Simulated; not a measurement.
## Run report: GaSb$_{3}$, geometry relaxation (part 1 of 2)

- system: GaSb$_{3}$ (Fm-3m, 4 atoms in the cell)
- method: DFT PBE, scalar-relativistic, plane waves, PAW, PAW set soft_1, no spin polarisation

The structure derives from a Materials Project entry. Figures and captions count atoms from 1; the log counts them from 0 in places.

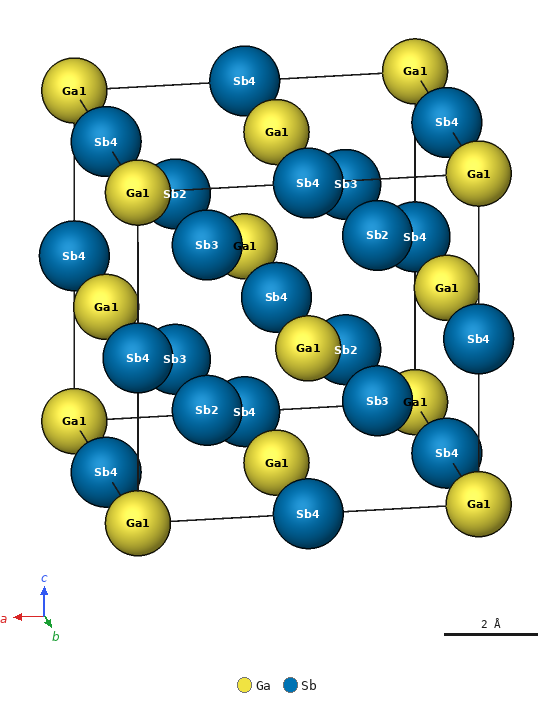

**Figure 1.** The structure as given in the input (spheres-only view of the cell 4 times as large as that of the calculation, set on its symmetry axes, seen at an oblique angle; atoms are numbered from 1 in the order of the input).

## Summary

```csv
quantity,value
outcome,converged
space group (tolerance 0.01 Å),Fm-3m (225)
electrons treated,58
free energy,−23235.9598 eV
Fermi energy,11.067 eV
gap on the k-point mesh,none (metallic)
pressure,−0.01 GPa
final volume,102.39 Å³
largest force (length of the vector) at the end,under 0.001 eV/Å
final cell,"a = 5.251 Å, b = 5.251 Å, c = 5.251 Å, α = 60.00°, β = 60.00°, γ = 60.00°"
hardware,"4 threads of Arm Neoverse N1, 98 GiB of memory available, shared host"
wall time,22 s (CPU time 85 s)
peak memory,0.5 GiB
```

## Input
```yaml
crystal:
  lattice:
    - [0.0, 3.730595, 3.730595]
    - [3.730595, 0.0, 3.730595]
    - [3.730595, 3.730595, 0.0]
  atoms:
    - { symbol: Ga, position: [0.0, 0.0, 0.0] }
    - { symbol: Sb, position: [0.25, 0.25, 0.25] }
    - { symbol: Sb, position: [0.75, 0.75, 0.75] }
    - { symbol: Sb, position: [0.5, 0.5, 0.5] }
basis:
  ecutwfc: 420
kpoints:
  mp_grid: { grid: [10, 10, 10] }
hamiltonian:
  xc: pbe
  pseudopotentials: { kind: paw, paw: { folder: soft_1 } }
scf:
  occupations: { method: gaussian, width: 0.1 }
output:
  forces: true
  stress: true
  eigenvalues: true
  write_density: true
  write_potential: true
  elf: true
  volumetric_format: npy
relax:
  adjacent_minimum: "off"
  f_tol: 0.005
  max_steps: 80
  cell: { stress_tol: 0.05 }
```

Run as:
```bash
dft run input.yaml --threads 4 --pin off --max-ram 8192MiB --backend cpu --events-out ev --progress --plain --runs-dir out
```

## Log
```
Engine: dft, aarch64-unknown-linux-gnu
Pseudopotentials: kind: paw
Pseudopotential: Ga, paw, valence charge 13, recommended cutoff 420 eV (normal), [file]
Pseudopotential: Sb, paw, valence charge 15, recommended cutoff 420 eV (normal), [file]
Functional definition: PBE
  parameter kappa = 0.804
  parameter beta = 0.06672455060314922
  exchange = pbe_x(kappa = kappa, mu = beta*pi^2/3)
  correlation = pbe_c(beta = beta)
Crystal: 4 atoms, lattice volume = 103.840 Å³
Basis set: ecut = 420 eV, 2085 PW (Γ), exchange–correlation on 72×72×72 points (8 copies of the dense FFT grid, shifted against one another)
Bands: 35, of which v1, the nominal top of the filled ones, is band 29 counted from 1 (28 counted from 0)
Symmetry: 48 space group operations
Space group: Fm-3m (ITA 225), of the structure as read, at distance tolerance 4.7e-5 Å
k-points: 47 of 1000
Non-local potential: Ga, projectors of the file, l = 0: 2, l = 1: 2, l = 2: 3, l = 3: 1
Non-local potential: Sb, projectors of the file, l = 0: 2, l = 1: 2, l = 2: 2, l = 3: 1
PAW form: soft (Blöchl's): semilocal exchange-correlation on the pseudo side does not see the compensation charge
PAW one-centre angular grid: Ga, 590 points (default); XC on 64 Gauss nodes
PAW one-centre angular grid: Sb, 590 points (default); XC on 64 Gauss nodes
Initial density: superposition of atomic densities (chi_scale 0.1, normalization cell, long waves kept (reshape's long-wave potential 0.00 eV rms))
Initial wavefunctions: pseudopotential atomic-orbital guess
Functional: x = pbe(κ = 0.804, μ = 0.2195149727645171), c = pbe(β = 0.06672455060314922)
SCF iter   1: F=—  HF=-23236.143887 eV  |F-HF|=—  |Δ(HF+E_count)|=         —  Δρ=1.80e-2  dr2=5.72e-1  ethr=3.10e-3  ⟨swp⟩=8.5  Hψ=7131  notcnv=0
preconditioner: auto → Kerker (q_TF=auto, 2.476 Å⁻¹)  [metal: Δε(μ)=0.020 eV  Ē_g=11.365 eV  σ=0.100 eV  W_gap=0.11  n_scr=26 (ndim 8)  ℏωp=19.3 eV  f_vac=0.000  D(μ)=2.37/eV (n_scr^D=14)]
SCF iter   2: F=—  HF=-23236.030188 eV  |F-HF|=—  |Δ(HF+E_count)|=   1.14e-1  Δρ=1.00e-2  dr2=2.13e-1  ethr=9.86e-4  ⟨swp⟩=2.0  Hψ=2226  notcnv=0  defer=53
SCF iter   3: F=—  HF=-23235.973391 eV  |F-HF|=—  |Δ(HF+E_count)|=   5.68e-2  Δρ=4.20e-3  dr2=2.00e-2  ethr=3.67e-4  ⟨swp⟩=2.0  Hψ=2481  notcnv=0  defer=53
SCF iter   4: F=—  HF=-23235.956148 eV  |F-HF|=—  |Δ(HF+E_count)|=   1.72e-2  Δρ=9.62e-4  dr2=6.35e-4  ethr=3.46e-5  ⟨swp⟩=2.0  Hψ=2418  notcnv=0  defer=53
SCF iter   5: F=—  HF=-23235.956418 eV  |F-HF|=—  |Δ(HF+E_count)|=   2.70e-4  Δρ=2.33e-4  dr2=4.33e-5  ethr=1.09e-6  ⟨swp⟩=2.0  Hψ=2984  notcnv=0  defer=53
SCF iter   6: F=—  HF=-23235.956399 eV  |F-HF|=—  |Δ(HF+E_count)|=   1.91e-5  Δρ=6.42e-5  dr2=2.14e-6  ethr=7.47e-8  ⟨swp⟩=2.0  Hψ=2857  notcnv=0  defer=53
SCF iter   7: F=—  HF=-23235.956400 eV  |F-HF|=—  |Δ(HF+E_count)|=   1.23e-6  Δρ=2.37e-5  dr2=5.13e-7  ethr=3.69e-9  ⟨swp⟩=2.0  Hψ=2971  notcnv=0  defer=53
SCF iter   8: F=-23235.956400 eV  HF=-23235.956400 eV  |F-HF|=5.94e-9  |Δ(HF+E_count)|=   1.93e-8  Δρ=5.00e-6  dr2=2.56e-8  ethr=1.72e-10  ⟨swp⟩=11.9  Hψ=12312  notcnv=0
SCF 1 converged in 8 iterations: F = -23235.956400 eV  dr2 = 2.56e-8
  greatest PAW one-centre occupation: 0.996 electrons in one spin orbital (limit 2), on the Sb atom at site 3 (counted from 0), in its partial waves of l = 2
relax step   1: F+E_penalty+E_count = -23235.95640036 eV  Δ(F+E_penalty+E_count) = +0.000e0 eV  max|allowed force component| = 2.602e-18 eV/Å  Δτ_max = 0.0000 Å  P = -0.727 GPa  Ω = 103.840 Å³  (8 SCF iters, dr2 threshold 1.00e-7 eV, accepted)
Crystal: 4 atoms, lattice volume = 101.972 Å³
Basis set: ecut = 420 eV, 1989 PW (Γ), exchange–correlation on 72×72×72 points (8 copies of the dense FFT grid, shifted against one another)
Initial density: handed on by an earlier stage of this run
Initial wavefunctions: those handed on with the density
iter 1 solved again at ethr=5.93e-7 eV; its pass at ethr=3.10e-3 eV (dr2=3.44e-4 eV) is discarded
SCF iter   1: F=—  HF=-23235.959808 eV  |F-HF|=—  |Δ(HF+E_count)|=         —  Δρ=3.91e-4  dr2=3.00e-4  ethr=5.93e-7  ⟨swp⟩=3.3  Hψ=9197  notcnv=0
preconditioner: auto → Kerker (q_TF=auto, 2.483 Å⁻¹)  [metal: Δε(μ)=0.034 eV  Ē_g=11.072 eV  σ=0.100 eV  W_gap=0.19  n_scr=26 (ndim 8)  ℏωp=19.5 eV  f_vac=0.000  D(μ)=2.13/eV (n_scr^D=14)]
SCF iter   2: F=—  HF=-23235.959773 eV  |F-HF|=—  |Δ(HF+E_count)|=   3.46e-5  Δρ=2.52e-4  dr2=1.32e-4  ethr=5.17e-7  ⟨swp⟩=1.2  Hψ=1661  notcnv=0
SCF iter   3: F=—  HF=-23235.959744 eV  |F-HF|=—  |Δ(HF+E_count)|=   2.94e-5  Δρ=3.87e-5  dr2=2.32e-6  ethr=2.28e-7  ⟨swp⟩=2.0  Hψ=1945  notcnv=0
SCF iter   4: F=—  HF=-23235.959743 eV  |F-HF|=—  |Δ(HF+E_count)|=   8.15e-7  Δρ=2.59e-5  dr2=4.06e-7  ethr=6.90e-10  ⟨swp⟩=11.7  Hψ=14862  notcnv=0
SCF iter   5: F=-23235.959743 eV  HF=-23235.959743 eV  |F-HF|=5.96e-8  |Δ(HF+E_count)|=   2.14e-7  Δρ=5.97e-6  dr2=5.80e-8  ethr=6.90e-10  ⟨swp⟩=8.7  Hψ=11383  notcnv=0
SCF 2 converged in 5 iterations: F = -23235.959743 eV  dr2 = 5.80e-8
  Residual-converged pass: ⟨swp⟩=1.2  Hψ=1845  notcnv=0  max |occ|·‖R‖ = 7.1e-9 eV (tolerance 1.0e-8 eV)  dr2=5.80e-8  dr2_onsite=7.26e-8  max |Δocc| = 8.9e-11
relax step   2: F+E_penalty+E_count = -23235.95974296 eV  Δ(F+E_penalty+E_count) = -3.343e-3 eV  max|allowed force component| = 1.214e-16 eV/Å  Δτ_max = 0.0000 Å  P = +0.213 GPa  Ω = 101.972 Å³  energy of the carried Pulay correction = +2.506e-4 eV  (5 SCF iters, dr2 threshold 4.00e-7 eV, accepted)
Crystal: 4 atoms, lattice volume = 102.389 Å³
iter 1 solved again at ethr=4.59e-8 eV; its pass at ethr=3.10e-3 eV (dr2=2.66e-5 eV) is discarded
SCF iter   1: F=—  HF=-23235.959961 eV  |F-HF|=—  |Δ(HF+E_count)|=         —  Δρ=8.80e-5  dr2=1.45e-5  ethr=4.59e-8  ⟨swp⟩=4.0  Hψ=9413  notcnv=0
preconditioner: auto → Kerker (q_TF=auto, 2.482 Å⁻¹)  [metal: Δε(μ)=0.003 eV  Ē_g=11.046 eV  σ=0.100 eV  W_gap=0.02  n_scr=26 (ndim 8)  ℏωp=19.4 eV  f_vac=0.000  D(μ)=2.14/eV (n_scr^D=14)]
SCF iter   2: F=—  HF=-23235.959958 eV  |F-HF|=—  |Δ(HF+E_count)|=   3.50e-6  Δρ=5.76e-5  dr2=6.51e-6  ethr=2.50e-8  ⟨swp⟩=1.1  Hψ=1658  notcnv=0
SCF iter   3: F=-23235.959956 eV  HF=-23235.959956 eV  |F-HF|=2.66e-8  |Δ(HF+E_count)|=   1.55e-6  Δρ=6.59e-6  dr2=7.10e-8  ethr=1.96e-10  ⟨swp⟩=9.3  Hψ=12171  notcnv=0
SCF 3 converged in 3 iterations: F = -23235.959956 eV  dr2 = 7.10e-8
relax step   3: F+E_penalty+E_count = -23235.95995602 eV  Δ(F+E_penalty+E_count) = -2.131e-4 eV  max|allowed force component| = 1.052e-16 eV/Å  Δτ_max = 0.0000 Å  P = -0.005 GPa  Ω = 102.389 Å³  energy of the carried Pulay correction = +1.942e-4 eV  (3 SCF iters, dr2 threshold 1.14e-7 eV, accepted)
Initial wavefunctions: pseudopotential atomic-orbital guess (no wavefunctions were taken with the density)
iter 1 solved again at ethr=2.36e-7 eV; its pass at ethr=3.10e-3 eV (dr2=1.37e-4 eV) is discarded
SCF iter   1: F=—  HF=-23235.959758 eV  |F-HF|=—  |Δ(HF+E_count)|=         —  Δρ=1.62e-5  dr2=1.48e-7  ethr=2.36e-7  ⟨swp⟩=3.1  Hψ=11535  notcnv=0
preconditioner: auto → Kerker (q_TF=auto, 2.482 Å⁻¹)  [metal: Δε(μ)=0.026 eV  Ē_g=11.049 eV  σ=0.100 eV  W_gap=0.14  n_scr=26 (ndim 8)  ℏωp=19.4 eV  f_vac=0.000  D(μ)=2.14/eV (n_scr^D=14)]
SCF iter   2: F=—  HF=-23235.959753 eV  |F-HF|=—  |Δ(HF+E_count)|=   4.97e-6  Δρ=1.08e-5  dr2=7.79e-8  ethr=2.55e-10  ⟨swp⟩=2.2  Hψ=2999  notcnv=0
SCF iter   3: F=—  HF=-23235.959753 eV  |F-HF|=—  |Δ(HF+E_count)|=   1.01e-8  Δρ=2.37e-6  dr2=4.64e-9  ethr=1.34e-10  ⟨swp⟩=2.0  Hψ=2972  notcnv=0
SCF iter   4: F=—  HF=-23235.959753 eV  |F-HF|=—  |Δ(HF+E_count)|=   5.94e-9  Δρ=1.19e-6  dr2=2.47e-9  ethr=8.01e-12  ⟨swp⟩=2.2  Hψ=2488  notcnv=0
SCF iter   5: F=—  HF=-23235.959753 eV  |F-HF|=—  |Δ(HF+E_count)|=  1.02e-10  Δρ=9.42e-7  dr2=5.01e-10  ethr=4.26e-12  ⟨swp⟩=2.0  Hψ=3022  notcnv=0
SCF iter   6: F=—  HF=-23235.959753 eV  |F-HF|=—  |Δ(HF+E_count)|=  3.78e-10  Δρ=4.60e-7  dr2=1.26e-10  ethr=1.00e-12  ⟨swp⟩=2.0  Hψ=2695  notcnv=0
SCF iter   7: F=-23235.959753 eV  HF=-23235.959753 eV  |F-HF|=3.64e-12  |Δ(HF+E_count)|=  1.13e-10  Δρ=4.36e-8  dr2=1.53e-12  ethr=1.00e-12  ⟨swp⟩=6.0  Hψ=7761  notcnv=0
SCF 4 converged in 7 iterations: F = -23235.959753 eV  dr2 = 1.53e-12
relax step   4: F+E_penalty+E_count = -23235.95975292 eV  Δ(F+E_penalty+E_count) = +2.031e-4 eV  max|allowed force component| = 1.029e-16 eV/Å  Δτ_max = 0.0000 Å  P = -0.005 GPa  Ω = 102.389 Å³  stress off target by 5.29e-3 GPa  SCF on the basis re-selected at this cell (its energy is not comparable with the rows above)  (7 SCF iters)
```

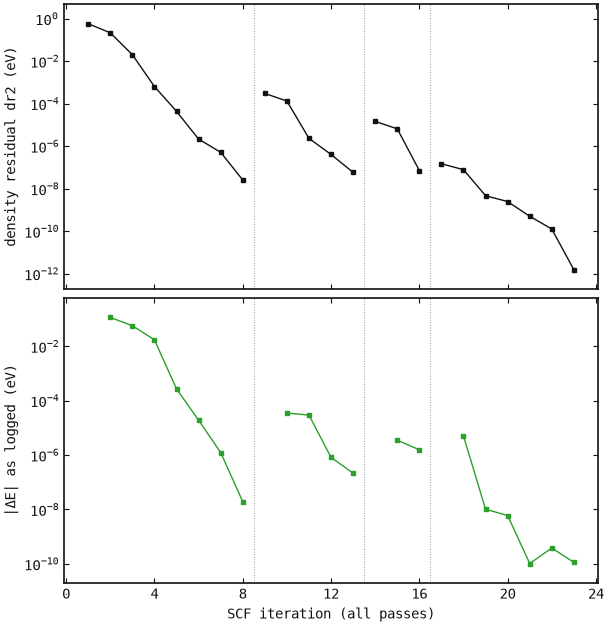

**Figure 2.** Convergence of the self-consistent field: density residual dr2 and size of the energy change against the SCF iteration. The dotted lines part the SCF passes of the relaxation: geometry steps, rejected trials and re-solves on a re-selected basis. The passes take 8, 5, 3 and 7 iterations.

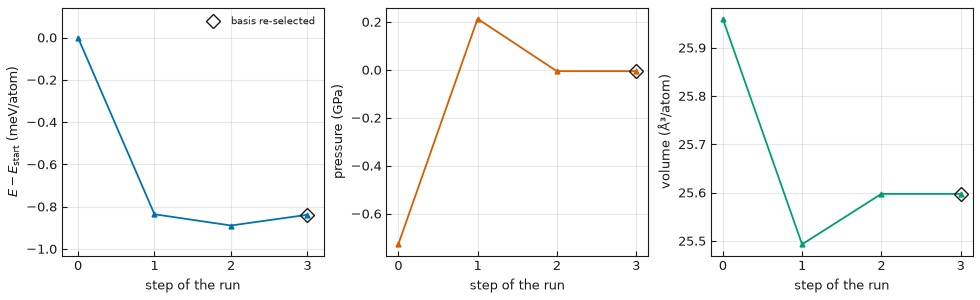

**Figure 3.** Progress of the relaxation, step by step (the first geometry is step 0 here and step 1 in the log). The energy falls by 0.9 meV per atom in 2 geometry steps. All forces vanish by symmetry, so only the cell relaxes. The pressure goes from −0.73 to −0.01 GPa. No atom moves by more than 0.005 Å relative to the cell. A last SCF at the same geometry on a re-selected plane-wave basis shifts the energy by +0.1 meV per atom.
